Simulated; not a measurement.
**Single-point calculation of Sr3Ti2O7**

The run: single-point calculation of Sr3Ti2O7 (I4/mmm, 12 atoms in the cell). Method and program: DFT, PBE, plane waves, PAW, no spin polarisation.

The structure derives from an entry of the Crystallography Open Database.

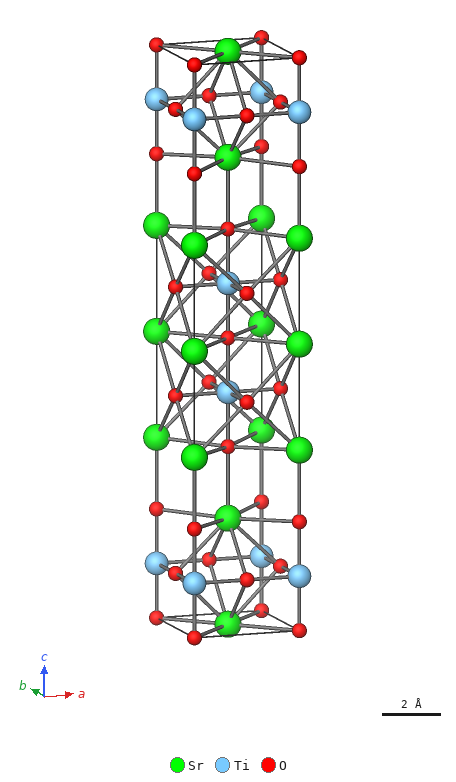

Figure 1. The structure (ball-and-stick view of the cell 2 times as large as that of the calculation, set on its symmetry axes, seen slightly off an axis).

**The input**
```yaml
crystal:
  lattice:
    - [-1.9495, 1.9495, 10.199995]
    - [1.9495, -1.9495, 10.199995]
    - [1.9495, 1.9495, -10.199995]
  atoms:
    - { symbol: Sr, position: [0.5, 0.5, 0.0] }
    - { symbol: Sr, position: [0.315, 0.315, 0.0] }
    - { symbol: Sr, position: [0.685, 0.685, 0.0] }
    - { symbol: Ti, position: [0.095, 0.095, 0.0] }
    - { symbol: Ti, position: [0.905, 0.905, 0.0] }
    - { symbol: O, position: [0.0, 0.0, 0.0] }
    - { symbol: O, position: [0.19, 0.19, 0.0] }
    - { symbol: O, position: [0.81, 0.81, 0.0] }
    - { symbol: O, position: [0.595, 0.095, 0.5] }
    - { symbol: O, position: [0.095, 0.595, 0.5] }
    - { symbol: O, position: [0.405, 0.905, 0.5] }
    - { symbol: O, position: [0.905, 0.405, 0.5] }
basis:
  ecutwfc: 420
kpoints:
  mp_grid: { grid: [6, 6, 6] }
hamiltonian:
  xc: pbe
scf:
  occupations: { method: gaussian, width: 0.1 }
output:
  forces: true
  stress: true
  eigenvalues: true
```

Run on 2 threads of Arm Neoverse V1, 24 GiB of memory available, shared host.

Run as:
```bash
dft run input.yaml --threads 2 --pin off --max-ram 5120MiB --backend cpu --events-out ev --progress --plain --runs-dir out
```

**Log**
```
basis.fft_grid_basis auto: the FFT boxes are laid along the combinations [[1, 0, 1], [0, 1, 1], [0, 0, 1]] of the cell's own vectors, 3.899, 3.899 and 10.566 Å long. The dense box has 27×27×72 points. Along the cell's own vectors, as sized, it would have 72×72×72, 7.11 times as many. Of the 16 symmetry operations that the crystal satisfies within crystal.symmetry.tolerance (time reversal apart; of a slab, those that keep its plane) the dense box along the cell's own vectors carries 16, and the one as laid loses 12 of those. basis.fft_grid_basis: typed keeps the cell's own vectors: state it where this run's energies or levels are differenced outside the engine with another run's, or held beside a run that keeps those vectors.
Engine: dft, aarch64-unknown-linux-gnu
Pseudopotentials: kind: paw
Pseudopotential: Sr, paw, valence charge 10, recommended cutoff 420 eV (normal), Sr.paw
Pseudopotential: Ti, paw, valence charge 12, recommended cutoff 420 eV (normal), Ti.paw
Pseudopotential: O, paw, valence charge 6, recommended cutoff 420 eV (normal), O.paw
Functional definition: PBE
  parameter kappa = 0.804
  parameter beta = 0.06672455060314922
  exchange = pbe_x(kappa = kappa, mu = beta*pi^2/3)
  correlation = pbe_c(beta = beta)
Crystal: 12 atoms, lattice volume = 155.062 Å³
Basis set: ecut = 420 eV, 3055 PW (Γ), FFT grids on a1+a3, a2+a3, a3, exchange–correlation on 54×54×144 points (8 copies of the dense FFT grid, shifted against one another)
Bands: 60, of which v1, the nominal top of the filled ones, is band 48 counted from 1 (47 counted from 0)
Symmetry: 16 space group operations
Space group: I4/mmm (ITA 139), of the structure as read, at distance tolerance 5.4e-5 Å
k-points: 30 of 216
Non-local potential: Sr, projectors of the file, l = 0: 3, l = 1: 2, l = 2: 2
Non-local potential: Ti, projectors of the file, l = 0: 3, l = 1: 2, l = 2: 3, l = 3: 1
Non-local potential: O, projectors of the file, l = 0: 2, l = 1: 2, l = 2: 1
PAW form: soft (Blöchl's): semilocal exchange-correlation on the pseudo side does not see the compensation charge
PAW one-centre angular grid: Sr, 110 points (default); XC on 64 Gauss nodes
PAW one-centre angular grid: Ti, 590 points (default); XC on 64 Gauss nodes
PAW one-centre angular grid: O, 110 points (default); XC on 64 Gauss nodes
Initial density: superposition of atomic densities (neutral atoms: chi_scale 0, normalization atom), corrected by the library's trained network
Initial wavefunctions: pseudopotential atomic-orbital guess
Functional: x = pbe(κ = 0.804, μ = 0.2195149727645171), c = pbe(β = 0.06672455060314922)
SCF iter   1: F=—  HF=-19623.702193 eV  |F-HF|=—  |Δ(HF+E_count)|=         —  Δρ=1.68e-3  dr2=2.21e-3  ethr=1.77e-3  ⟨swp⟩=8.9  Hψ=8825  notcnv=0
preconditioner: auto → Resta (q_TF=auto, 2.519 Å⁻¹)  ε∞=5.0  [insulator: Δε(μ)=2.059 eV  Ē_g=12.784 eV  σ=0.100 eV  W_gap=1.00  n_scr=44 (ndim 8)  ℏωp=25.7 eV  f_vac=0.016  D(μ)=0.00/eV (n_scr^D=0)  ε∞_Penn≈5.0]
SCF iter   2: F=—  HF=-19623.703449 eV  |F-HF|=—  |Δ(HF+E_count)|=   1.26e-3  Δρ=9.09e-4  dr2=9.49e-4  ethr=2.30e-6  ⟨swp⟩=2.9  Hψ=3791  notcnv=0  defer=2
SCF iter   3: F=—  HF=-19623.703626 eV  |F-HF|=—  |Δ(HF+E_count)|=   1.77e-4  Δρ=4.68e-4  dr2=1.97e-4  ethr=9.89e-7  ⟨swp⟩=2.0  Hψ=2212  notcnv=0
automatic band count: iteration 3 solves 55 bands in place of 60: the levels show a gap, and the empty bands left out lie too high to hold charge; the band table lists the bands solved (type scf.n_extra_bands for more)
SCF iter   4: F=—  HF=-19623.703761 eV  |F-HF|=—  |Δ(HF+E_count)|=   1.35e-4  Δρ=2.03e-4  dr2=4.33e-5  ethr=2.06e-7  ⟨swp⟩=2.0  Hψ=2640  notcnv=0
SCF iter   5: F=—  HF=-19623.703499 eV  |F-HF|=—  |Δ(HF+E_count)|=   2.62e-4  Δρ=5.76e-5  dr2=6.14e-6  ethr=4.51e-8  ⟨swp⟩=2.0  Hψ=2747  notcnv=0
SCF iter   6: F=—  HF=-19623.703501 eV  |F-HF|=—  |Δ(HF+E_count)|=   1.59e-6  Δρ=3.85e-5  dr2=2.12e-6  ethr=6.39e-9  ⟨swp⟩=2.0  Hψ=2216  notcnv=0
SCF iter   7: F=—  HF=-19623.703501 eV  |F-HF|=—  |Δ(HF+E_count)|=   3.91e-7  Δρ=9.76e-6  dr2=1.78e-7  ethr=2.21e-9  ⟨swp⟩=2.0  Hψ=2589  notcnv=0
SCF iter   8: F=-19623.703501 eV  HF=-19623.703501 eV  |F-HF|=1.23e-8  |Δ(HF+E_count)|=   2.23e-7  Δρ=4.09e-6  dr2=3.10e-8  ethr=1.04e-10  ⟨swp⟩=9.7  Hψ=6693  notcnv=0
SCF 1 converged in 8 iterations: F = -19623.703501 eV  dr2 = 3.10e-8
  greatest PAW one-centre occupation: 0.999 electrons in one spin orbital (limit 2), on the Ti atom at site 4 (counted from 0), in its partial waves of l = 0
```

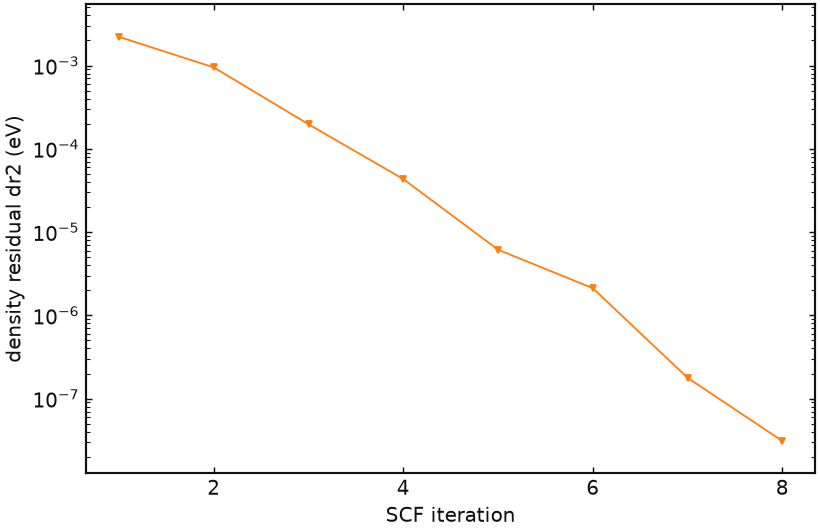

Figure 2. Convergence of the self-consistent field: density residual dr2 against the SCF iteration. The residual falls at every step.

```
SCF converged after 8 iterations
Free energy (F): -19623.703501 eV
Harris-Foulkes:  -19623.703501 eV  (|F-HF|=1.23e-8)
Internal energy: -19623.703501 eV  (E = F + TS)
E sigma→0 (E₀):  -19623.703501 eV
Fermi energy:    10.403966 eV
--- Per-component energies (eV) ---
  E_band       = -490.414313
  E_kinetic    = 2521.418310
  E_local      = -6604.128658  (includes V_loc(G=0)·N_el)
  E_nonlocal   = 946.129340
  E_hartree    = 2377.925495
  E_xc         = -1243.006520
  E_vxc        = -1404.622581  (∫ρ·V_xc dr)
  E_paw        = -11280.212460  (= ΣΔE_a)
  E_vpaw       = -705.076535  (= ΣTr[D̂ρ^β])
  E_aug_tail   = 0.017567  (compensation charges beyond the density's cutoff)
  E_ewald      = -6341.846575
  E_smearing   = -0.000000  (= −TS)
  E_closure    = 0.000000  (closes the sum)
  Σ components = -19623.703501   (vs F -19623.703501, Δ=0.00e0)
--- Forces (eV/Å), atoms counted from 1 ---
  atom   1  Sr    -0.00000000    -0.00000000     0.00000000
  atom   2  Sr     0.00000000     0.00000000     0.28296174
  atom   3  Sr    -0.00000000     0.00000000    -0.28296174
  atom   4  Ti     0.00000000     0.00000000     0.58822422
  atom   5  Ti    -0.00000000    -0.00000000    -0.58822422
  atom   6  O      0.00000000     0.00000000     0.00000000
  atom   7  O      0.00000000     0.00000000     1.06305301
  atom   8  O     -0.00000000     0.00000000    -1.06305301
  atom   9  O     -0.00000000    -0.00000000    -0.11824465
  atom  10  O      0.00000000     0.00000000    -0.11824465
  atom  11  O      0.00000000     0.00000000     0.11824465
  atom  12  O     -0.00000000    -0.00000000     0.11824465
  max |Σ_I F_I| component: 4.44e-16 eV/Å
--- Stress (GPa, compression-positive) ---
        3.805062      -0.000000       0.000000
       -0.000000       3.805062      -0.000000
        0.000000      -0.000000       5.703768
  P = ⅓ Tr σ = 4.4380 GPa (44.380 kbar)
--- Band table (eV; the first three rows and the last of 30) ---
  k-point 0: bands = ["-46.7582", "-46.7575", "-23.3719", "-23.3214", "-23.2423", "-23.0508", "-23.0508", "-23.0491", "-23.0491", "-23.0045", "-23.0035", "-8.2121", "-8.0178", "-7.0144", "-6.9936", "-6.9930", "-6.4656", "-6.4104", "-5.3853", "-5.3853", "-5.2658", "-5.2658", "-5.1816", "-5.1816", "-5.0857", "-4.9496", "-4.7132", "5.8225", "6.6212", "6.6212", "6.6212", "6.6212", "6.8464", "6.9426", "7.4681", "7.4681", "7.5558", "7.5750", "7.9513", "8.0276", "8.0276", "8.3989", "8.3989", "8.8538", "8.8538", "9.0925", "9.1129", "9.1129", "11.4364", "11.5285", "11.9629", "11.9629", "13.1057", "13.1057", "13.9224"]
  k-point 1: bands = ["-46.7576", "-46.7568", "-23.3568", "-23.3190", "-23.2344", "-23.0688", "-23.0670", "-23.0602", "-23.0501", "-23.0176", "-23.0070", "-7.9709", "-7.8844", "-7.0428", "-7.0396", "-6.9685", "-6.6732", "-6.5837", "-5.3924", "-5.2845", "-5.2448", "-5.1583", "-5.1451", "-5.0537", "-5.0116", "-4.8043", "-4.7205", "5.7832", "5.8872", "6.1733", "6.2972", "6.4278", "6.5301", "6.6372", "6.6841", "7.0592", "7.1902", "7.4145", "7.4630", "8.0697", "8.2470", "8.3151", "8.3674", "8.4554", "8.5340", "8.6117", "8.7124", "9.0631", "12.2517", "12.3139", "12.3389", "12.3987", "13.1291", "13.2108", "14.5331"]
  k-point 2: bands = ["-46.7562", "-46.7555", "-23.3215", "-23.3063", "-23.1992", "-23.1046", "-23.1025", "-23.0928", "-23.0726", "-23.0458", "-23.0118", "-7.5735", "-7.4068", "-7.0810", "-6.9261", "-6.8816", "-6.6972", "-6.5124", "-5.4231", "-5.4219", "-5.3891", "-5.3114", "-5.1018", "-5.0164", "-4.9715", "-4.8122", "-4.7967", "5.2292", "5.4285", "5.6927", "5.7251", "5.7523", "5.8280", "5.8474", "5.9555", "6.0752", "6.3968", "6.6108", "7.3622", "7.8437", "8.0818", "8.2913", "8.4601", "8.7945", "8.8283", "8.8752", "8.8754", "9.2417", "13.0843", "13.1542", "13.3948", "13.4754", "13.5140", "13.6569", "15.0700"]
  k-point 29: bands = ["-46.7582", "-46.7575", "-23.3701", "-23.3238", "-23.2418", "-23.0508", "-23.0508", "-23.0491", "-23.0491", "-23.0047", "-23.0031", "-8.1781", "-8.0750", "-7.0145", "-6.9936", "-6.8514", "-6.6607", "-6.3227", "-5.3880", "-5.3880", "-5.2584", "-5.2584", "-5.2046", "-5.1864", "-5.1864", "-4.8581", "-4.6946", "5.7300", "6.5977", "6.5977", "6.6337", "6.6337", "6.6897", "7.1052", "7.5002", "7.5002", "7.5552", "7.9770", "8.0455", "8.1714", "8.1714", "8.2269", "8.2269", "8.6019", "8.8317", "8.8317", "9.1044", "9.1044", "11.4399", "11.5247", "12.1523", "12.1523", "12.9375", "12.9375", "13.8233"]
```

**Key numbers**

```csv
quantity,value
outcome,converged
space group (tolerance 0.01 Å),I4/mmm (139)
electrons treated,96
free energy,−19623.7035 eV
Fermi energy,10.404 eV
gap on the k-point mesh,2.06 eV
pressure,4.44 GPa
largest force (length of the vector),1.063 eV/Å
wall time,9.6 s (CPU time 19 s)
peak memory,0.55 GiB
```

**Remarks**

These settings are looser than, or depart from, a standard set-up, so the numbers are not reference values for this system. The k-point mesh is coarse (a preliminary or cheap run), so energies and forces are approximate.
